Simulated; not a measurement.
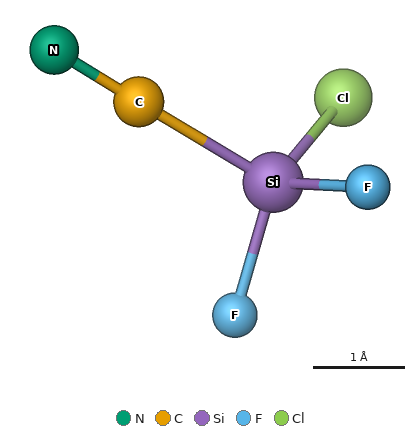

The starting structure (ball-and-stick view, seen at a tilt).

**Run report: CClF$_{2}$NSi, molecular dynamics**

System: CClF$_{2}$NSi, SMILES N#C[Si](F)(F)Cl.
Method: UKS BLYP-d3bjatm/6-31G*.

The geometry comes from this level: PBE0-D4/def2-TZVP.

Input
```yaml
crystal:
  periodic: [false, false, false]
  atoms:
    - {symbol: N, position_ang: [1.925378, -1.092185, 1.077400]}
    - {symbol: C, position_ang: [1.030126, -0.609278, 0.539955]}
    - {symbol: Si, position_ang: [-0.394400, 0.176655, -0.290268]}
    - {symbol: F, position_ang: [-1.487869, -0.920276, -0.527742]}
    - {symbol: F, position_ang: [0.087632, 0.719228, -1.679004]}
    - {symbol: Cl, position_ang: [-1.118867, 1.661857, 0.833359]}
basis:
  gaussian: {orbitals: "6-31G*"}
magnetization: {spin_polarized: true, initial_magnetization: 0}
hamiltonian: {xc: {name: BLYP}, dispersion: d3bjatm}
md: {timestep: 2 fs, n_steps: 20, ensemble: nve, temperature: 1000, initial_velocities: maxwell_boltzmann, seed: 25}
```

Launched with:
```bash
dft run in.yaml --threads 4 --pin off --events-out ev --progress --plain --max-ram 10444MiB
```

The program's output
```
Functional definition: BLYP
  name "BLYP"
  cite "Becke, Phys. Rev. A 38, 3098 (1988) doi:10.1103/PhysRevA.38.3098"
  cite "Lee, Yang & Parr, Phys. Rev. B 37, 785 (1988) doi:10.1103/PhysRevB.37.785"
  parameter beta = 0.0042
  parameter a = 0.04918
  parameter b = 0.132
  parameter c = 0.2533
  parameter d = 0.349
  exchange = b88_x(beta = beta)
  correlation = lyp_c(a = a, b = b, c = c, d = d)
1016 factors; their error is unknown
mean field evaluation 1: about -28356.3918 eV, gradient 4.2e1 eV
mean field evaluation 2: about -28331.1964 eV, gradient 8.7e1 eV
mean field evaluation 4: about -28362.8767 eV, gradient 5.6e0 eV
mean field evaluation 8: about -28362.9863 eV, gradient 1.4e-1 eV
mean field evaluation 16: about -28362.9206 eV, gradient 5.7e-5 eV
mean field -28362.92058250 eV, -1042.3181063288 hartree, gradient 1.4e-5 eV, S^2 0.000000; 0 other end points of the search recorded, 0 dependent functions left out
the calculation of the forces begins
reference -28362.92089235 eV, -1042.3181177156 hartree; 31, 31 occupied and 67, 67 virtual orbitals, 1016 factors
md step     0: t =     0.00 fs  T =  1000.0 K  F+E_penalty+E_count = -28363.26380529 eV  E_kin = 0.517040 eV  conserved = -28362.74676530 eV  (32 SCF iters)
these checks for a lower state are left out or cut short: starts, cluster_reference, orbital_swaps, neighbouring_geometries, increment
1016 factors; their error is unknown
mean field -28362.80020900 eV, -1042.3136826843 hartree, gradient 1.0e-5 eV, S^2 0.000000; 0 other end points of the search recorded, 0 dependent functions left out
[... from here on the field's lines of each further geometry are left out, up to the last ...]
md step     1: t =     2.00 fs  T =   803.6 K  F+E_penalty+E_count = -28363.14322982 eV  E_kin = 0.415470 eV  conserved = -28362.72775947 eV  (33 SCF iters, 3 dispersion substeps)
md step     2: t =     4.00 fs  T =   801.4 K  F+E_penalty+E_count = -28363.15453711 eV  E_kin = 0.414380 eV  conserved = -28362.74015746 eV  (34 SCF iters, 3 dispersion substeps)
md step     3: t =     6.00 fs  T =   798.5 K  F+E_penalty+E_count = -28363.15768513 eV  E_kin = 0.412863 eV  conserved = -28362.74482259 eV  (33 SCF iters, 3 dispersion substeps)
md step     4: t =     8.00 fs  T =   661.0 K  F+E_penalty+E_count = -28363.07410666 eV  E_kin = 0.341778 eV  conserved = -28362.73232877 eV  (34 SCF iters, 3 dispersion substeps)
md step     5: t =    10.00 fs  T =   650.3 K  F+E_penalty+E_count = -28363.06736977 eV  E_kin = 0.336240 eV  conserved = -28362.73112938 eV  (34 SCF iters, 3 dispersion substeps)
md step     6: t =    12.00 fs  T =   792.8 K  F+E_penalty+E_count = -28363.15424250 eV  E_kin = 0.409919 eV  conserved = -28362.74432336 eV  (34 SCF iters, 3 dispersion substeps)
md step     7: t =    14.00 fs  T =   771.4 K  F+E_penalty+E_count = -28363.14736733 eV  E_kin = 0.398819 eV  conserved = -28362.74854827 eV  (34 SCF iters, 3 dispersion substeps)
md step     8: t =    16.00 fs  T =   538.1 K  F+E_penalty+E_count = -28363.00790882 eV  E_kin = 0.278218 eV  conserved = -28362.72969117 eV  (33 SCF iters, 3 dispersion substeps)
md step     9: t =    18.00 fs  T =   460.5 K  F+E_penalty+E_count = -28362.97388607 eV  E_kin = 0.238118 eV  conserved = -28362.73576854 eV  (34 SCF iters, 3 dispersion substeps)
md step    10: t =    20.00 fs  T =   448.9 K  F+E_penalty+E_count = -28362.97830289 eV  E_kin = 0.232082 eV  conserved = -28362.74622096 eV  (34 SCF iters, 3 dispersion substeps)
md step    11: t =    22.00 fs  T =   268.0 K  F+E_penalty+E_count = -28362.87373052 eV  E_kin = 0.138554 eV  conserved = -28362.73517700 eV  (34 SCF iters, 3 dispersion substeps)
md step    12: t =    24.00 fs  T =   135.1 K  F+E_penalty+E_count = -28362.79791894 eV  E_kin = 0.069837 eV  conserved = -28362.72808198 eV  (35 SCF iters, 3 dispersion substeps)
md step    13: t =    26.00 fs  T =   232.9 K  F+E_penalty+E_count = -28362.85546429 eV  E_kin = 0.120431 eV  conserved = -28362.73503369 eV  (35 SCF iters, 3 dispersion substeps)
md step    14: t =    28.00 fs  T =   386.4 K  F+E_penalty+E_count = -28362.94509109 eV  E_kin = 0.199800 eV  conserved = -28362.74529075 eV  (34 SCF iters, 3 dispersion substeps)
md step    15: t =    30.00 fs  T =   380.7 K  F+E_penalty+E_count = -28362.93368161 eV  E_kin = 0.196820 eV  conserved = -28362.73686163 eV  (34 SCF iters, 3 dispersion substeps)
md step    16: t =    32.00 fs  T =   407.4 K  F+E_penalty+E_count = -28362.94040336 eV  E_kin = 0.210623 eV  conserved = -28362.72978008 eV  (34 SCF iters, 3 dispersion substeps)
md step    17: t =    34.00 fs  T =   583.3 K  F+E_penalty+E_count = -28363.04745481 eV  E_kin = 0.301615 eV  conserved = -28362.74583993 eV  (33 SCF iters, 3 dispersion substeps)
md step    18: t =    36.00 fs  T =   596.5 K  F+E_penalty+E_count = -28363.05321840 eV  E_kin = 0.308398 eV  conserved = -28362.74482015 eV  (32 SCF iters, 3 dispersion substeps)
md step    19: t =    38.00 fs  T =   433.3 K  F+E_penalty+E_count = -28362.95662427 eV  E_kin = 0.224051 eV  conserved = -28362.73257333 eV  (35 SCF iters, 3 dispersion substeps)
the calculation of the forces begins
reference -28362.60055449 eV, -1042.3063455165 hartree; 31, 31 occupied and 67, 67 virtual orbitals, 1016 factors
1016 factors; their error is unknown
mean field evaluation 192: about -28362.6002 eV, gradient 2.1e-3 eV
mean field -28362.60024584 eV, -1042.3063341737 hartree, gradient 1.6e-5 eV, S^2 0.000000; 1 other end points of the search recorded, 0 dependent functions left out
the calculation of the forces begins
reference -28362.60055449 eV, -1042.3063455165 hartree; 31, 31 occupied and 67, 67 virtual orbitals, 1016 factors
md step    20: t =    40.00 fs  T =   392.0 K  F+E_penalty+E_count = -28362.93198371 eV  E_kin = 0.202695 eV  conserved = -28362.72928870 eV  (33 SCF iters, 3 dispersion substeps)
```

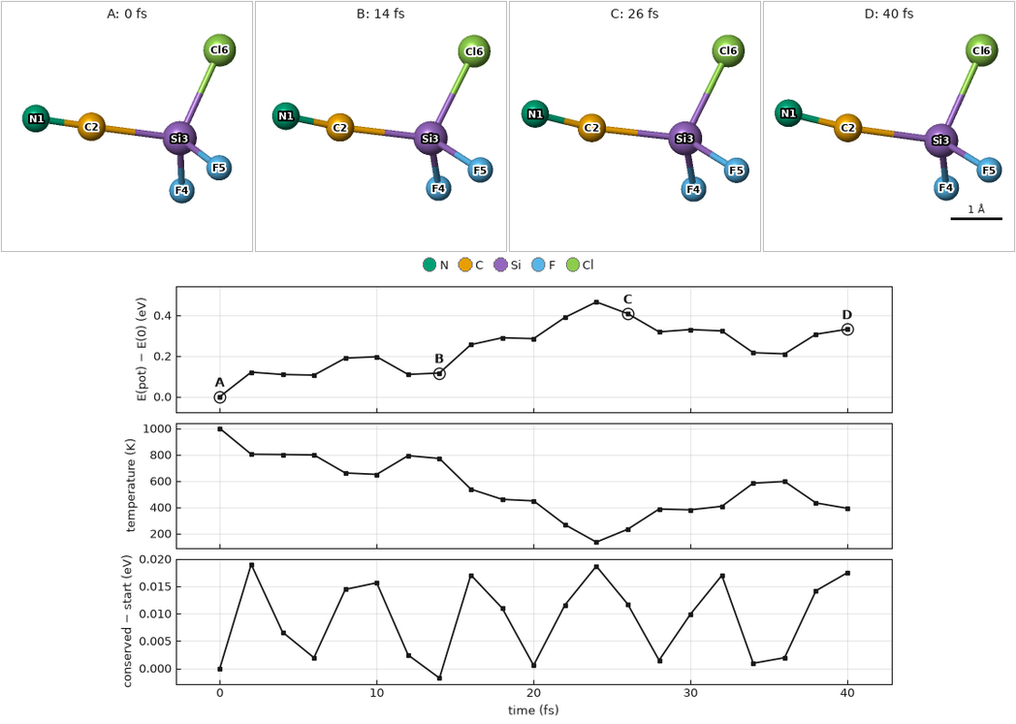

Frames of the molecular dynamics (ball-and-stick, seen at a tilt) above the curves, on which the letters mark them. The trajectory kept here has 21 frames over 40 fs. The temperature starts at 1000 K, ranges from 135 to 1000 K and averages 388 K over the second half. The potential energy ends 0.332 eV above its first value. The conserved quantity stays within 0.021 eV. After an unweighted best fit of the last frame on the first, the root-mean-square displacement is 0.13 Å.

```
Total energy: -28362.93229236 eV, -1042.3185366583 hartree
Atom 0 at     2.002864    -1.161072     1.270347 Å, force    -3.660211     1.984543    -3.054722 eV/Å
Atom 1 at     1.122797    -0.681275     0.557517 Å, force     2.517765    -1.248869     2.176739 eV/Å
Atom 2 at    -0.364031     0.151521    -0.339768 Å, force     2.650982     2.282922     0.903935 eV/Å
Atom 3 at    -1.503100    -0.847017    -0.518435 Å, force    -2.238939    -2.578086    -0.461062 eV/Å
Atom 4 at    -0.027219     0.789087    -1.782248 Å, force     0.370227    -0.356743     0.416153 eV/Å
Atom 5 at    -1.135228     1.656681     0.840730 Å, force     0.360176    -0.083768     0.018958 eV/Å
Dipole moment:    -0.213371     0.072665    -0.200693 e Å
```

Trajectory as extended XYZ (Å, eV, eV/Å), 15 of the 21 frames kept, from step=0 to step=20
```
6
Properties=species:S:1:pos:R:3:forces:R:3 step=0 time_fs=0.0 energy=-28363.26380 temperature=1000.0
N     1.9254   -1.0922    1.0774    2.2483  -1.2128   1.3496
C     1.0301   -0.6093    0.5400   -2.0511   1.1261  -1.2032
Si   -0.3944    0.1767   -0.2903    0.6925  -0.1470   0.7384
F    -1.4879   -0.9203   -0.5277   -1.0150  -1.0102  -0.1882
F     0.0876    0.7192   -1.6790    0.4591   0.5237  -1.2653
Cl   -1.1189    1.6619    0.8334   -0.3338   0.7201   0.5688
6
Properties=species:S:1:pos:R:3:forces:R:3 step=1 time_fs=2.0 energy=-28363.14323 temperature=803.6
N     1.9258   -1.0896    1.0825    4.4118  -2.3135   2.6337
C     1.0364   -0.6296    0.5570   -4.3926   2.3850  -2.6840
Si   -0.3884    0.1670   -0.2902    1.6350   0.8583   0.6905
F    -1.4789   -0.8962   -0.5236   -1.8382  -1.9056  -0.3684
F     0.0713    0.7276   -1.6918    0.4262   0.3196  -0.8183
Cl   -1.1220    1.6580    0.8302   -0.2422   0.6562   0.5465
6
Properties=species:S:1:pos:R:3:forces:R:3 step=3 time_fs=6.0 energy=-28363.15768 temperature=798.5
N     1.9586   -1.1011    1.1120   -0.6433   0.2250  -0.3024
C     1.0121   -0.6502    0.5681    1.1643  -0.3175   0.3956
Si   -0.3689    0.1526   -0.2877    1.9615   2.5175  -0.1185
F    -1.4734   -0.8612   -0.5179   -2.7708  -2.8673  -0.5829
F     0.0411    0.7460   -1.7215    0.3533  -0.1050   0.1120
Cl   -1.1289    1.6523    0.8256   -0.0649   0.5474   0.4963
6
Properties=species:S:1:pos:R:3:forces:R:3 step=4 time_fs=8.0 energy=-28363.07411 temperature=661.0
N     1.9772   -1.1082    1.1282   -3.0028   1.2812  -1.6277
C     0.9994   -0.6590    0.5722    3.8267  -1.4963   1.8426
Si   -0.3551    0.1501   -0.2863    1.3174   2.6587  -0.6320
F    -1.4788   -0.8521   -0.5167   -2.5227  -2.6676  -0.5416
F     0.0271    0.7550   -1.7364    0.3569  -0.2774   0.4878
Cl   -1.1325    1.6504    0.8241    0.0245   0.5015   0.4708
6
Properties=species:S:1:pos:R:3:forces:R:3 step=6 time_fs=12.0 energy=-28363.15424 temperature=792.8
N     1.9883   -1.1116    1.1466   -1.8467   0.6505  -0.9243
C     1.0124   -0.6915    0.5986    2.4006  -0.6057   0.8435
Si   -0.3231    0.1555   -0.2866   -0.3322   1.4176  -1.0594
F    -1.5037   -0.8490   -0.5174   -0.8993  -1.3630  -0.2304
F     0.0014    0.7712   -1.7627    0.4620  -0.4982   0.9642
Cl   -1.1395    1.6481    0.8226    0.2157   0.3988   0.4064
6
Properties=species:S:1:pos:R:3:forces:R:3 step=7 time_fs=14.0 energy=-28363.14737 temperature=771.4
N     1.9840   -1.1096    1.1507    1.3413  -0.7391   0.8876
C     1.0335   -0.7122    0.6177   -1.2009   1.0956  -1.2993
Si   -0.3072    0.1617   -0.2889   -1.0323   0.4856  -0.9562
F    -1.5198   -0.8524   -0.5187    0.0383  -0.6375  -0.0589
F    -0.0101    0.7778   -1.7732    0.5426  -0.5451   1.0617
Cl   -1.1428    1.6476    0.8226    0.3110   0.3406   0.3651
6
Properties=species:S:1:pos:R:3:forces:R:3 step=9 time_fs=18.0 energy=-28362.97389 temperature=460.5
N     1.9940   -1.1146    1.1705    3.1097  -1.4620   1.9189
C     1.0545   -0.7387    0.6378   -3.3326   2.1507  -2.6686
Si   -0.2807    0.1750   -0.2972   -2.3646  -0.8237  -0.6899
F    -1.5501   -0.8618   -0.5212    1.4269   0.4288   0.1603
F    -0.0296    0.7878   -1.7875    0.6943  -0.5264   1.0084
Cl   -1.1481    1.6478    0.8236    0.4664   0.2326   0.2709
6
Properties=species:S:1:pos:R:3:forces:R:3 step=10 time_fs=20.0 energy=-28362.97830 temperature=448.9
N     2.0130   -1.1237    1.1890   -0.2883  -0.0920  -0.0227
C     1.0476   -0.7411    0.6343    0.1609   0.7447  -0.6881
Si   -0.2718    0.1803   -0.3029   -2.9594  -1.0988  -0.5965
F    -1.5616   -0.8656   -0.5221    1.8161   0.7342   0.2023
F    -0.0374    0.7911   -1.7915    0.7507  -0.4748   0.8832
Cl   -1.1500    1.6483    0.8246    0.5200   0.1868   0.2218
6
Properties=species:S:1:pos:R:3:forces:R:3 step=11 time_fs=22.0 energy=-28362.87373 temperature=268.0
N     2.0313   -1.1331    1.2074   -3.0480   1.0173  -1.6552
C     1.0412   -0.7411    0.6286    3.0000  -0.4088   0.9870
Si   -0.2670    0.1841   -0.3094   -3.3363  -1.2494  -0.4315
F    -1.5693   -0.8680   -0.5226    2.0307   0.9055   0.2121
F    -0.0436    0.7935   -1.7938    0.7931  -0.4074   0.7139
Cl   -1.1514    1.6490    0.8258    0.5605   0.1427   0.1737
6
Properties=species:S:1:pos:R:3:forces:R:3 step=13 time_fs=26.0 energy=-28362.85546 temperature=232.9
N     2.0399   -1.1423    1.2288   -3.2269   1.1288  -1.8706
C     1.0603   -0.7463    0.6286    2.8319  -0.3127   0.9728
Si   -0.2713    0.1864   -0.3237   -3.0830  -1.4969   0.3150
F    -1.5723   -0.8670   -0.5223    2.0244   0.8969   0.1677
F    -0.0511    0.7959   -1.7943    0.8416  -0.2664   0.3308
Cl   -1.1523    1.6507    0.8288    0.6120   0.0503   0.0843
6
Properties=species:S:1:pos:R:3:forces:R:3 step=14 time_fs=28.0 energy=-28362.94509 temperature=386.4
N     2.0298   -1.1418    1.2312   -0.8164   0.1604  -0.4174
C     1.0852   -0.7511    0.6342    0.0561   0.8556  -0.7012
Si   -0.2800    0.1845   -0.3305   -2.5045  -1.5177   0.7786
F    -1.5675   -0.8638   -0.5216    1.8011   0.7124   0.1198
F    -0.0523    0.7963   -1.7934    0.8427  -0.2147   0.1733
Cl   -1.1518    1.6517    0.8305    0.6210   0.0039   0.0467
6
Properties=species:S:1:pos:R:3:forces:R:3 step=16 time_fs=32.0 energy=-28362.94040 temperature=407.4
N     2.0109   -1.1429    1.2378    2.9801  -1.4774   2.0889
C     1.1250   -0.7481    0.6321   -4.2516   2.6655  -3.4229
Si   -0.3066    0.1748   -0.3404   -0.8896  -0.8343   1.3170
F    -1.5478   -0.8536   -0.5196    0.8046  -0.0938  -0.0364
F    -0.0496    0.7957   -1.7906    0.7678  -0.1917   0.0556
Cl   -1.1487    1.6537    0.8339    0.5888  -0.0684  -0.0022
6
Properties=species:S:1:pos:R:3:forces:R:3 step=17 time_fs=34.0 energy=-28363.04745 temperature=583.3
N     2.0126   -1.1490    1.2489    0.7794  -0.4755   0.5696
C     1.1261   -0.7344    0.6156   -2.0679   1.5751  -1.8256
Si   -0.3223    0.1678   -0.3428    0.0357  -0.0676   1.3101
F    -1.5349   -0.8483   -0.5186    0.0213  -0.7227  -0.1485
F    -0.0459    0.7948   -1.7891    0.6864  -0.2218   0.1060
Cl   -1.1461    1.6546    0.8356    0.5451  -0.0877  -0.0115
6
Properties=species:S:1:pos:R:3:forces:R:3 step=19 time_fs=38.0 energy=-28362.95662 temperature=433.3
N     2.0146   -1.1613    1.2699   -3.6216   1.8364  -2.8725
C     1.1177   -0.6968    0.5723    2.4930  -1.0230   1.9087
Si   -0.3524    0.1550   -0.3423    1.9281   1.7246   1.0353
F    -1.5108   -0.8436   -0.5178   -1.6974  -2.1246  -0.3893
F    -0.0345    0.7916   -1.7851    0.4729  -0.3188   0.3184
Cl   -1.1393    1.6561    0.8390    0.4249  -0.0947  -0.0005
6
Properties=species:S:1:pos:R:3:forces:R:3 step=20 time_fs=40.0 energy=-28362.93198 temperature=392.0
N     2.0029   -1.1611    1.2703   -3.6602   1.9845  -3.0547
C     1.1228   -0.6813    0.5575    2.5178  -1.2489   2.1767
Si   -0.3640    0.1515   -0.3398    2.6510   2.2829   0.9039
F    -1.5031   -0.8470   -0.5184   -2.2389  -2.5781  -0.4611
F    -0.0272    0.7891   -1.7822    0.3702  -0.3567   0.4162
Cl   -1.1352    1.6567    0.8407    0.3602  -0.0838   0.0190
```

Key numbers

- outcome: finished
- mean temperature over the second half: 388 K
- trajectory: 20 steps, 40 fs
- ensemble: nve
- temperature in the input: 1000 K
- time step: 2 fs
- potential energy (last step): −28362.9323 eV
- mean-field energy (last step): −28362.6006 eV
- dispersion energy (last step): −0.3317 eV
- SCF solution under orbital rotations (last step): stable
- largest force (length of the vector) (last step): 5.164 eV/Å
- dipole moment (last step): 1.45 D
- hardware: 4 threads of Arm Neoverse V2, 23 GiB of memory available, shared host
- wall time: 24 s (CPU time 90 s)
- peak memory: 0.15 GiB

So short a trajectory is not equilibrated.
